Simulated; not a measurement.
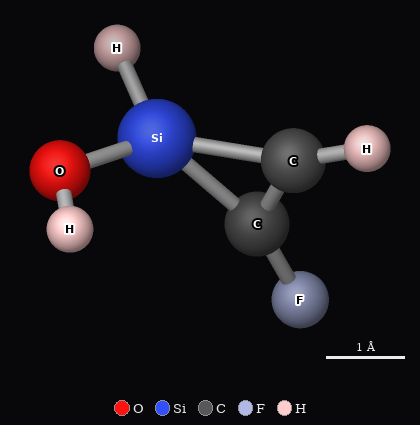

The structure (ball-and-stick view, seen at a tilt).

# C$_{2}$H$_{3}$FOSi: single-point calculation

- system: C$_{2}$H$_{3}$FOSi, multiplicity 5
- method: UKS PBE0-DH/STO-3G

Some settings of this run were made unusual or wrong on purpose. The geometry comes from this level: PBE0-D4/def2-TZVP.

Input
```yaml
crystal:
  periodic: [false, false, false]
  atoms:
    - {symbol: O, position_ang: [-1.139424, 1.399304, 0.862383]}
    - {symbol: Si, position_ang: [0.134601, 0.395841, 0.655447]}
    - {symbol: C, position_ang: [0.078242, -1.190602, -0.218256]}
    - {symbol: C, position_ang: [0.721729, -0.243940, -0.907521]}
    - {symbol: F, position_ang: [1.307108, -0.233352, -2.094052]}
    - {symbol: H, position_ang: [-1.828548, 1.378135, 0.195090]}
    - {symbol: H, position_ang: [0.994692, 0.670353, 1.820055]}
    - {symbol: H, position_ang: [-0.176299, -2.232741, -0.368947]}
basis:
  gaussian: {orbitals: STO-3G}
magnetization: {spin_polarized: true, initial_magnetization: 4}
hamiltonian: {xc: {name: PBE0-DH}}
output: {forces: true}
```

Run on 2 threads of Arm Neoverse V2, 23 GiB of memory available, shared host.

Run as:
```bash
dft run in.yaml --threads 2 --pin off --events-out ev --progress --plain --max-ram 4352MiB
```

Output
```
Functional definition: PBE0-DH
  name "PBE0-DH"
  cite "Brémond & Adamo, J. Chem. Phys. 135, 024106 (2011) doi:10.1063/1.3604569"
  cite "Perdew, Burke & Ernzerhof, Phys. Rev. Lett. 77, 3865 (1996) doi:10.1103/PhysRevLett.77.3865"
  parameter a = 1/2
  parameter c = 1/8
  exchange = (1 - a)*pbe_x + a*exact_x
  correlation = (1 - c)*pbe_c + c*(mp2_os + mp2_ss)
419 factors; integrals over basis functions are off by at most 3.6e-5 eV
mean field evaluation 1: about -14548.7782 eV, gradient 1.6e1 eV
mean field evaluation 2: about -14548.8655 eV, gradient 1.6e1 eV
mean field evaluation 4: about -14551.2102 eV, gradient 4.3e0 eV
mean field evaluation 8: about -14551.6591 eV, gradient 6.2e-1 eV
mean field evaluation 16: about -14551.7085 eV, gradient 5.3e-3 eV
mean field -14551.70845607 eV, -534.7654222582 hartree, gradient 2.8e-6 eV, S^2 6.009020; 0 other end points of the search recorded, 0 dependent functions left out
9 core orbitals not correlated: weight in the atoms' cores, before any rotation towards them, 0.999 or more for the frozen orbitals, at most 0.000 for the correlated occupied ones
reference -14551.70846594 eV, -534.7654226210 hartree; 16, 12 occupied and 7, 11 virtual orbitals, 419 factors
second order -6.18040379 eV of doubles, -0.00000000 eV of singles
the calculation of the forces begins
Total energy: -14552.48101641 eV, -534.7938133272 hartree
Atom 0 at    -1.139424     1.399304     0.862383 Å, force    -1.085494     1.135733     3.270595 eV/Å
Atom 1 at     0.134601     0.395841     0.655447 Å, force    -0.011633     5.466154     8.889156 eV/Å
Atom 2 at     0.078242    -1.190602    -0.218256 Å, force    -5.314950    -7.384005     5.630507 eV/Å
Atom 3 at     0.721729    -0.243940    -0.907521 Å, force     7.680281     3.416592   -12.927013 eV/Å
Atom 4 at     1.307108    -0.233352    -2.094052 Å, force     1.530548    -0.808935    -3.402535 eV/Å
Atom 5 at    -1.828548     1.378135     0.195090 Å, force    -1.767839    -0.539621    -2.047263 eV/Å
Atom 6 at     0.994692     0.670353     1.820055 Å, force    -0.911174    -1.444797     0.263756 eV/Å
Atom 7 at    -0.176299    -2.232741    -0.368947 Å, force    -0.119738     0.158880     0.322797 eV/Å
Dipole moment:    -0.273511    -0.197026    -0.123097 e Å
```

What the run reported

```tsv
quantity	value
outcome	converged
total energy	−14552.4810 eV
mean-field energy	−14551.7085 eV
⟨S²⟩	6.009
SCF solution under orbital rotations	stable
largest force (length of the vector)	15.420 eV/Å
dipole moment	1.72 D
wall time	2.5 s (CPU time 4.8 s)
peak memory	0.12 GiB
```

Diagnosis

The input was spoiled on purpose: spin. The program still converged, but the numbers can't be taken as results for the intended system.
